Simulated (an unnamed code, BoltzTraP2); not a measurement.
# Carriers in O, part 2 of 5

How do electrons and holes move in O? Find the band edges, their curvature and the transport coefficients against doping.

unnamed code; DFT LDA, scalar-relativistic, plane waves, PAW.

So far, gap on the ground-state mesh (eV): step 2 (a first look on a coarse mesh) 0.425; step 3 (relaxing cell and atoms) 0.764.

## (4) Relaxation

Gaps and masses hang on the geometry, which is therefore relaxed at this level first.

Input file input.yaml:

```yaml
crystal:
  lattice:
    - [3.9561784917, 0.0, 0.040345467]
    - [0.0, 3.8469657886, 0.0]
    - [-0.9824097281, 0.0, 2.80326835]
  atoms:
    - { symbol: O, position: [0.3404183686, 0.6869265425, 0.681866904] }
    - { symbol: O, position: [0.6595816314, 0.6869265425, 0.818133096] }
    - { symbol: O, position: [0.6595816314, 0.3130734575, 0.318133096] }
    - { symbol: O, position: [0.3404183686, 0.3130734575, 0.181866904] }
kpoints:
  mp_grid: { grid: [8, 8, 10] }
hamiltonian:
  xc: lda
scf:
  occupations: { method: gaussian, width: 0.02 }
output:
  forces: true
  stress: true
  eigenvalues: true
  write_density: true
  write_potential: true
  elf: true
  volumetric_format: npy
relax:
  adjacent_minimum: "off"
  f_tol: 0.005
  max_steps: 80
  cell: { stress_tol: 0.05 }
```

Command:

```console
> dft run input.yaml --threads 2 --pin off --max-ram 5120MiB --backend cpu --events-out ev --progress --plain --runs-dir out
```

Numbers of over 12 decimals in the logs are rounded to 6 here.

The log of the run:

```text
[...]
Crystal: 4 atoms, lattice volume = 42.816 Å³
Basis set: ecut = 420 eV, 825 PW (Γ)
Bands: 16, of which v1, the nominal top of the filled ones, is band 12 counted from 1 (11 counted from 0)
Symmetry: 4 space group operations
[...]
k-points: 210 of 640
[...]
SCF iter   1: F=—  HF=-2210.904160 eV  |F-HF|=—  |Δ(HF+E_count)|=         —  Δρ=2.61e-2  dr2=1.33e-1  ethr=1.77e-3  ⟨swp⟩=6.0  Hψ=16668  notcnv=0
[...]
SCF iter   6: F=-2210.855515 eV  HF=-2210.855515 eV  |F-HF|=4.20e-9  |Δ(HF+E_count)|=   6.41e-8  Δρ=6.20e-6  dr2=7.59e-9  ethr=4.17e-10  ⟨swp⟩=7.7  Hψ=19442  notcnv=0
SCF 1 converged in 6 iterations: F = -2210.855515 eV  dr2 = 7.59e-9
[...]
relax step   1: F+E_penalty+E_count = -2210.85551496 eV  Δ(F+E_penalty+E_count) = +0.000e0 eV  max|allowed force component| = 3.438e-2 eV/Å  Δτ_max = 0.0000 Å  P = +0.063 GPa  Ω = 42.816 Å³  (6 SCF iters, dr2 threshold 1.00e-7 eV, accepted)
Crystal: 4 atoms, lattice volume = 42.817 Å³
[...]
SCF iter   4: F=-2210.856424 eV  HF=-2210.856424 eV  |F-HF|=2.50e-9  |Δ(HF+E_count)|=   1.29e-7  Δρ=1.52e-5  dr2=1.64e-8  ethr=1.67e-9  ⟨swp⟩=9.0  Hψ=23718  notcnv=0
SCF 2 converged in 4 iterations: F = -2210.856424 eV  dr2 = 1.64e-8
relax step   2: F+E_penalty+E_count = -2210.85642423 eV  Δ(F+E_penalty+E_count) = -9.093e-4 eV  max|allowed force component| = 1.396e-2 eV/Å  Δτ_max = 0.0045 Å  P = +0.032 GPa  Ω = 42.817 Å³  energy of the carried Pulay correction = -1.243e-5 eV  (4 SCF iters, dr2 threshold 4.00e-7 eV, accepted)
Crystal: 4 atoms, lattice volume = 42.930 Å³
[...]
SCF iter   4: F=-2210.855385 eV  HF=-2210.855385 eV  |F-HF|=2.37e-9  |Δ(HF+E_count)|=   3.81e-8  Δρ=1.05e-5  dr2=7.30e-9  ethr=6.90e-10  ⟨swp⟩=8.8  Hψ=22885  notcnv=0
SCF 3 converged in 4 iterations: F = -2210.855385 eV  dr2 = 7.30e-9
relax step   3: F+E_penalty+E_count = -2210.85538512 eV  Δ(F+E_penalty+E_count) = +1.039e-3 eV  max|allowed force component| = 1.776e-2 eV/Å  Δτ_max = 0.0026 Å  P = -0.037 GPa  Ω = 42.930 Å³  energy of the carried Pulay correction = -1.181e-3 eV  (4 SCF iters, dr2 threshold 1.66e-7 eV, accepted)
[... from here on, the SCF cycles and remarks between the steps are left out ...]
relax step   4: F+E_penalty+E_count = -2210.85543650 eV  Δ(F+E_penalty+E_count) = -5.137e-5 eV  max|allowed force component| = 1.008e-2 eV/Å  Δτ_max = 0.0031 Å  P = -0.028 GPa  Ω = 42.930 Å³  energy of the carried Pulay correction = -1.182e-3 eV  (4 SCF iters, dr2 threshold 7.28e-8 eV, accepted)
relax step   5: F+E_penalty+E_count = -2210.85582958 eV  Δ(F+E_penalty+E_count) = -3.931e-4 eV  max|allowed force component| = 2.232e-3 eV/Å  Δτ_max = 0.0007 Å  P = -0.007 GPa  Ω = 42.894 Å³  energy of the carried Pulay correction = -8.088e-4 eV  (3 SCF iters, dr2 threshold 4.99e-8 eV, accepted)
relax step   6: F+E_penalty+E_count = -2210.85608056 eV  Δ(F+E_penalty+E_count) = -2.510e-4 eV  max|allowed force component| = 1.118e-3 eV/Å  Δτ_max = 0.0005 Å  P = +0.005 GPa  Ω = 42.871 Å³  energy of the carried Pulay correction = -5.635e-4 eV  (4 SCF iters, dr2 threshold 7.34e-9 eV, accepted)
relax step   7: F+E_penalty+E_count = -2210.85673754 eV  Δ(F+E_penalty+E_count) = -6.570e-4 eV  max|allowed force component| = 1.513e-3 eV/Å  Δτ_max = 0.0000 Å  P = +0.023 GPa  Ω = 42.871 Å³  stress off target by 3.72e-1 GPa  SCF on the basis re-selected at this cell (its energy is not comparable with the rows above)  (5 SCF iters)
relax step   8: F+E_penalty+E_count = -2210.85699309 eV  Δ(F+E_penalty+E_count) = -2.555e-4 eV  max|allowed force component| = 1.532e-1 eV/Å  Δτ_max = 0.0106 Å  P = -0.554 GPa  Ω = 42.734 Å³  energy of the carried Pulay correction = -1.262e-4 eV  (4 SCF iters, dr2 threshold 3.45e-7 eV, accepted)
relax step   9: F+E_penalty+E_count = -2210.85717037 eV  Δ(F+E_penalty+E_count) = -1.773e-4 eV  max|allowed force component| = 5.507e-2 eV/Å  Δτ_max = 0.0034 Å  P = +0.122 GPa  Ω = 42.780 Å³  energy of the carried Pulay correction = -3.722e-4 eV  (4 SCF iters, dr2 threshold 4.00e-7 eV, accepted)
relax step  10: F+E_penalty+E_count = -2210.85788321 eV  Δ(F+E_penalty+E_count) = -7.128e-4 eV  max|allowed force component| = 9.744e-4 eV/Å  Δτ_max = 0.0011 Å  P = -0.010 GPa  Ω = 42.730 Å³  energy of the carried Pulay correction = +2.729e-4 eV  (3 SCF iters, dr2 threshold 4.00e-7 eV, accepted)
relax step  11: F+E_penalty+E_count = -2210.85798763 eV  Δ(F+E_penalty+E_count) = -1.044e-4 eV  max|allowed force component| = 8.917e-4 eV/Å  Δτ_max = 0.0000 Å  P = +0.011 GPa  Ω = 42.730 Å³  stress off target by 1.78e-1 GPa  SCF on the basis re-selected at this cell (its energy is not comparable with the rows above)  (5 SCF iters)
relax step  12: F+E_penalty+E_count = -2210.85759063 eV  Δ(F+E_penalty+E_count) = +3.970e-4 eV  max|allowed force component| = 1.611e-3 eV/Å  Δτ_max = 0.0039 Å  P = -0.032 GPa  Ω = 42.753 Å³  energy of the carried Pulay correction = -5.956e-4 eV  (4 SCF iters, dr2 threshold 7.90e-8 eV, accepted)
relax step  13: F+E_penalty+E_count = -2210.85791823 eV  Δ(F+E_penalty+E_count) = -3.276e-4 eV  max|allowed force component| = 2.179e-4 eV/Å  Δτ_max = 0.0020 Å  P = -0.004 GPa  Ω = 42.723 Å³  energy of the carried Pulay correction = -2.968e-4 eV  (4 SCF iters, dr2 threshold 1.45e-8 eV, accepted)
relax step  14: F+E_penalty+E_count = -2210.85834870 eV  Δ(F+E_penalty+E_count) = -4.305e-4 eV  max|allowed force component| = 5.253e-4 eV/Å  Δτ_max = 0.0000 Å  P = +0.010 GPa  Ω = 42.723 Å³  stress off target by 1.05e-1 GPa  SCF on the basis re-selected at this cell (its energy is not comparable with the rows above)  (5 SCF iters)
relax step  15: F+E_penalty+E_count = -2210.85836880 eV  Δ(F+E_penalty+E_count) = -2.010e-5 eV  max|allowed force component| = 3.277e-3 eV/Å  Δτ_max = 0.0043 Å  P = +0.010 GPa  Ω = 42.713 Å³  energy of the carried Pulay correction = -7.552e-5 eV  (4 SCF iters, dr2 threshold 2.77e-8 eV, accepted)
relax step  16: F+E_penalty+E_count = -2210.85845738 eV  Δ(F+E_penalty+E_count) = -8.858e-5 eV  max|allowed force component| = 3.267e-3 eV/Å  Δτ_max = 0.0000 Å  P = +0.012 GPa  Ω = 42.713 Å³  stress off target by 6.70e-2 GPa  SCF on the basis re-selected at this cell (its energy is not comparable with the rows above)  (4 SCF iters)
relax step  17: F+E_penalty+E_count = -2210.85838045 eV  Δ(F+E_penalty+E_count) = +7.693e-5 eV  max|allowed force component| = 1.660e-3 eV/Å  Δτ_max = 0.0027 Å  P = +0.002 GPa  Ω = 42.716 Å³  energy of the carried Pulay correction = -1.182e-4 eV  (4 SCF iters, dr2 threshold 1.12e-8 eV, accepted)
[...]
SCF iter   4: F=-2210.858508 eV  HF=-2210.858508 eV  |F-HF|=1.36e-11  |Δ(HF+E_count)|=  5.92e-10  Δρ=3.04e-7  dr2=8.97e-12  ethr=1.00e-12  ⟨swp⟩=6.1  Hψ=16131  notcnv=0
SCF 18 converged in 4 iterations: F = -2210.858508 eV  dr2 = 8.97e-12
relax step  18: F+E_penalty+E_count = -2210.85850788 eV  Δ(F+E_penalty+E_count) = -1.274e-4 eV  max|allowed force component| = 1.915e-3 eV/Å  Δτ_max = 0.0000 Å  P = +0.007 GPa  Ω = 42.716 Å³  stress off target by 2.81e-2 GPa  SCF on the basis re-selected at this cell (its energy is not comparable with the rows above)  (4 SCF iters)
[...]
SCF converged after 4 iterations
Free energy (F): -2210.858508 eV
[...]
Internal energy: -2210.858508 eV  (E = F + TS)
E sigma→0 (E₀):  -2210.858508 eV
Fermi energy:    2.849766 eV
[...]
--- Forces (eV/Å), atoms counted from 1 ---
  atom   1  O     -0.00021588     0.00014765    -0.00191527
  atom   2  O      0.00021588     0.00014765     0.00191527
  atom   3  O      0.00021588    -0.00014765     0.00191527
  atom   4  O     -0.00021588    -0.00014765    -0.00191527
  max |Σ_I F_I| component: 0.00e0 eV/Å
--- Stress (GPa, compression-positive) ---
        0.021501       0.000000      -0.016747
        0.000000       0.020937       0.000000
       -0.016749       0.000000      -0.022483
  P = ⅓ Tr σ = 0.0067 GPa (0.067 kbar)
--- Band table (eV; the first three rows and the last of 210) ---
  k-point 0: bands = [... 8 lower, -2.2403, -2.1693, 1.7286, 1.7639, 4.4022, 4.4681, 11.4489, 13.9316]
  k-point 1: bands = [... 8 lower, -2.3451, -2.1329, 1.6628, 1.7216, 4.3943, 4.4424, 11.6366, 13.8006]
  k-point 2: bands = [... 8 lower, -2.5881, -2.1016, 1.4535, 1.6906, 4.2226, 4.4924, 12.0443, 13.6627]
  k-point 209: bands = [... 8 lower, -1.8730, -1.8730, 0.7019, 0.7019, 4.8482, 4.8482, 12.5551, 12.5551]
--- Relaxed structure (13 steps of the walk, 13 accepted, 5 SCFs on fresh bases) ---
[...]
cell:  # Å, volume = 42.7165 Å³
    - [3.977662, 1.4741517999646464e-19, -0.032743]
    - [0, 3.910269, 1.4056130622228917e-17]
    - [-1.039041, 1.0242645311150497e-17, 2.754934]
  atoms:
    - { symbol: O, position: [0.338765, 0.685232, 0.671475] }
    - { symbol: O, position: [0.661235, 0.685232, 0.828525] }
    - { symbol: O, position: [0.661235, 0.314768, 0.328525] }
    - { symbol: O, position: [0.338765, 0.314768, 0.171475] }
```

The job ended after 54 s (2 threads of Arm Neoverse V2, shared host; peak memory 0.39 GiB).

Step by step:

```
step  energy less that of the first step (eV)  largest force component (eV/Å)  pressure (GPa)  volume (Å³)
   1                                   0.0000                          0.0344            0.06        42.82
   2                                  -0.0009                          0.0140            0.03        42.82
   3                                   0.0001                          0.0178           -0.04        42.93
   4                                   0.0001                          0.0101           -0.03        42.93
   5                                  -0.0003                          0.0022           -0.01        42.89
   6                                  -0.0006                          0.0011            0.01        42.87
  7*                                  -0.0012                          0.0015            0.02        42.87
   8                                  -0.0015                          0.1532           -0.55        42.73
   9                                  -0.0017                          0.0551            0.12        42.78
  10                                  -0.0024                          0.0010           -0.01        42.73
 11*                                  -0.0025                          0.0009            0.01        42.73
  12                                  -0.0021                          0.0016           -0.03        42.75
  13                                  -0.0024                          0.0002            0.00        42.72
 14*                                  -0.0028                          0.0005            0.01        42.72
  15                                  -0.0029                          0.0033            0.01        42.71
 16*                                  -0.0029                          0.0033            0.01        42.71
  17                                  -0.0029                          0.0017            0.00        42.72
 18*                                  -0.0030                          0.0019            0.01        42.72
```

Relaxation steps marked * repeat the geometry before them on a plane-wave basis chosen anew for their cell, so energy and pressure can jump there.

The run keeps the 4 symmetry operations that it works with, so distortions that break them were not tested.

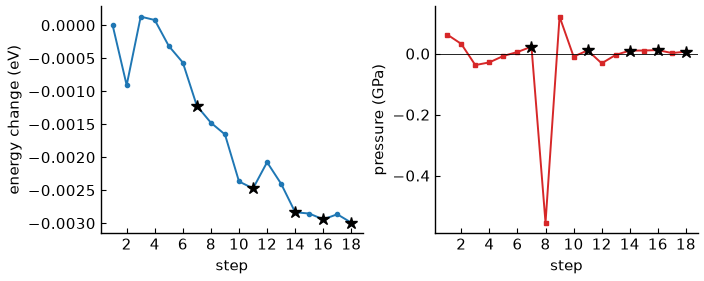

Energy and pressure along the relaxation. Stars mark steps on a basis chosen anew.

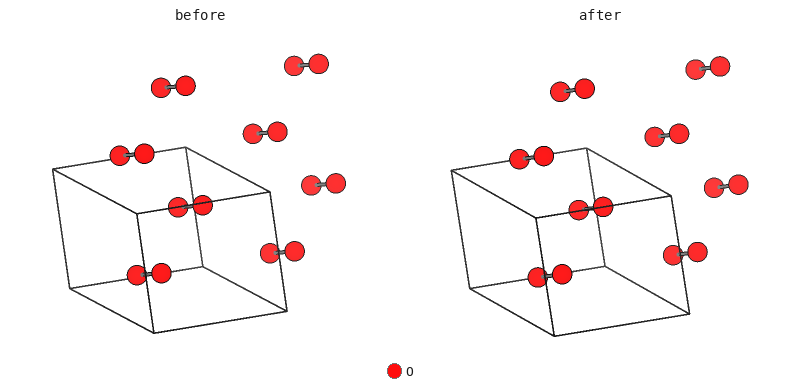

Before and after, at one scale.

```
     cell as run  before   after  change
           a (Å)   3.956   3.978  +0.5 %
           b (Å)   3.847   3.910  +1.6 %
           c (Å)   2.970   2.944  -0.9 %
           β (°)  108.73  111.14  +2.2 %
volume (Å³/atom)   10.70   10.68  -0.2 %
```

The atoms that moved most (Å, as changes of fractional coordinates times the final cell):

```
atom      dx      dy      dz  length
  O4   0.004   0.007  -0.029   0.030
  O3  -0.004   0.007   0.029   0.030
  O2  -0.004  -0.007   0.029   0.030
  O1   0.004  -0.007  -0.029   0.030
```

This step gave:

```yaml
free_energy: -2210.8585 eV
pressure: 0.006652 GPa
energy_per_atom: -552.7146 eV
volume_per_atom: 10.68 Å³
gap_on_the_ground_state_mesh: 0.8674 eV
direct_gap_on_the_ground_state_mesh: 0.9892 eV
```

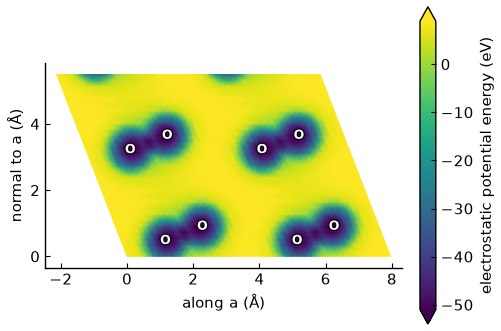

Electrostatic potential energy in the ac plane at fractional y = 0.315, with atoms of O within 0.2 Å of it. With pseudopotentials it is smooth inside the atoms' cores, unlike the true potential.

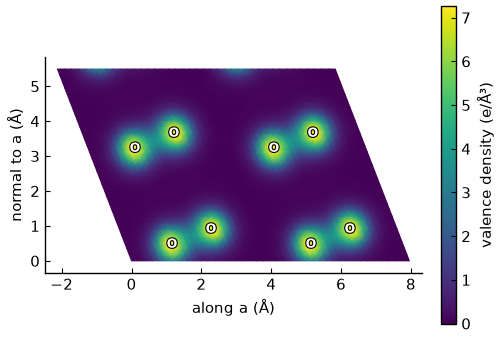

Valence density in the ac plane at fractional y = 0.315, with atoms of O within 0.2 Å of it. It is the smooth field of the valence electrons, not physical close to the nuclei.

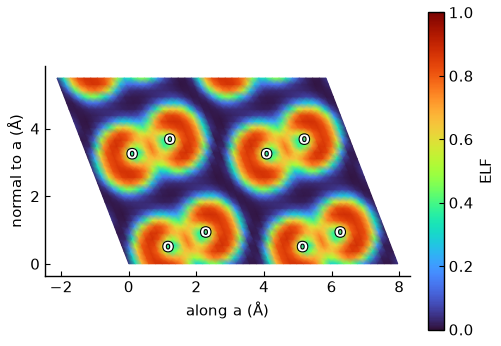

ELF in the ac plane at fractional y = 0.315, with atoms of O within 0.2 Å of it. It is the smooth field of the valence electrons, not physical close to the nuclei.

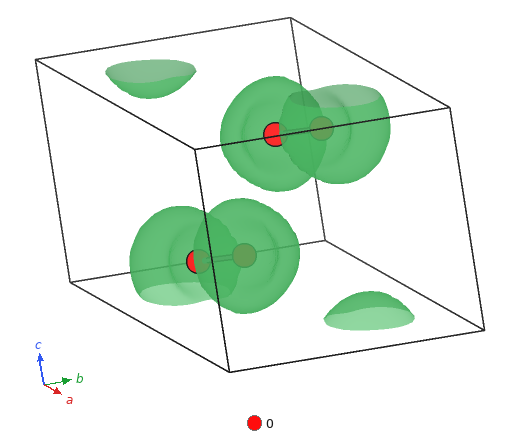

Surface of ELF = 0.82.

The relaxation ends with a largest force component of 0.0019 eV/Å and a pressure of 0.01 GPa.

## (5) Tighter thresholds

The runs that follow take small differences, which need a base closer to rest than an ordinary relaxation gives.

Input file input.yaml:

```yaml
crystal:
  lattice:
    - [3.9776621866, 0.0, -0.0327428434]
    - [0.0, 3.9102689732, 0.0]
    - [-1.0390406093, 0.0, 2.754934199]
  atoms:
    - { symbol: O, position: [0.3387648234, 0.6852323199, 0.671475393] }
    - { symbol: O, position: [0.6612351766, 0.6852323199, 0.828524607] }
    - { symbol: O, position: [0.6612351766, 0.3147676801, 0.328524607] }
    - { symbol: O, position: [0.3387648234, 0.3147676801, 0.171475393] }
kpoints:
  mp_grid: { grid: [8, 8, 10] }
hamiltonian:
  xc: lda
scf:
  occupations: { method: fixed }
output:
  forces: true
  stress: true
  eigenvalues: true
relax:
  adjacent_minimum: "off"
  f_tol: 0.001
  max_steps: 60
  cell: { stress_tol: 0.01 }
```

The log of the run:

```text
[...]
Crystal: 4 atoms, lattice volume = 42.716 Å³
Basis set: ecut = 420 eV, 833 PW (Γ)
Bands: 16, of which v1, the nominal top of the filled ones, is band 12 counted from 1 (11 counted from 0)
Symmetry: 4 space group operations
[...]
k-points: 210 of 640
[...]
cell:  # Å, volume = 42.7324 Å³
    - [3.987837, -2.5238853066713464e-18, -0.044109]
    - [-2.501462391258294e-18, 3.913003, -2.470828734373075e-18]
    - [-1.049611, -1.0761023351288007e-18, 2.750088]
  atoms:
    - { symbol: O, position: [0.338753, 0.685149, 0.669847] }
    - { symbol: O, position: [0.661247, 0.685149, 0.830153] }
    - { symbol: O, position: [0.661247, 0.314851, 0.330153] }
    - { symbol: O, position: [0.338753, 0.314851, 0.169847] }
[key lines of the parts left out:]
SCF converged after 4 iterations
Free energy (F): -2210.858617 eV
Fermi energy:    2.410818 eV
P = ⅓ Tr σ = -0.0007 GPa (-0.007 kbar)
```

The job ended after 53 s (2 threads; peak memory 0.39 GiB).

Step by step:

```
step  energy less that of the first step (eV)  largest force component (eV/Å)  pressure (GPa)  volume (Å³)
   1                                   0.0000                          0.0019            0.01        42.72
   2                                   0.0003                          0.0019            0.02        42.79
   3                                   0.0010                          0.0041           -0.01        42.87
   4                                   0.0009                          0.0057            0.00        42.85
   5                                   0.0009                          0.0003            0.00        42.86
  6*                                   0.0003                          0.0008            0.02        42.86
   7                                   0.0001                          0.0012           -0.01        42.80
   8                                  -0.0002                          0.0056            0.03        42.76
   9                                   0.0001                          0.0005            0.00        42.79
  10                                   0.0000                          0.0001            0.00        42.77
 11*                                  -0.0001                          0.0003            0.00        42.77
  12                                  -0.0002                          0.0002            0.00        42.74
  13                                  -0.0002                          0.0004            0.00        42.75
 14*                                  -0.0001                          0.0004            0.00        42.75
  15                                  -0.0002                          0.0013            0.00        42.73
  16                                  -0.0001                          0.0001            0.00        42.73
 17*                                  -0.0001                          0.0001            0.00        42.73
  18                                  -0.0001                          0.0001            0.00        42.73
 19*                                  -0.0001                          0.0001            0.00        42.73
```

Relaxation steps marked * repeat the geometry before them on a plane-wave basis chosen anew for their cell, so energy and pressure can jump there. Relaxation steps 4, 8 were tried and not accepted.

The run keeps the 4 symmetry operations that it works with, so distortions that break them were not tested.

```
     cell as run  before   after  change
           a (Å)   3.978   3.988  +0.3 %
           b (Å)   3.910   3.913  +0.1 %
           c (Å)   2.944   2.944  -0.0 %
           β (°)  111.14  111.52  +0.3 %
volume (Å³/atom)   10.68   10.68  +0.0 %
```

This step gave:

| Quantity | Value |
| --- | --- |
| free energy | -2210.8586 eV |
| pressure | -7.43e-4 GPa |
| energy per atom | -552.7147 eV |
| gap on the ground-state mesh | 0.8715 eV |
| direct gap on the ground-state mesh | 0.9895 eV |

The cell grew by 0.0 % in volume.

[end of part 2 of 5]

[Launcher and loader lines and one remark on files are left out of these logs.]

[Logs are printed without paths, hosts, clocks, repeated set-up lines and the standing remarks that a program may print on its own settings, such as how far it seeks lower states.]

[Hosts, paths, dates, database ids (printed as entryN), source tags and the programs' standing remarks are cut or masked in the printed files.]
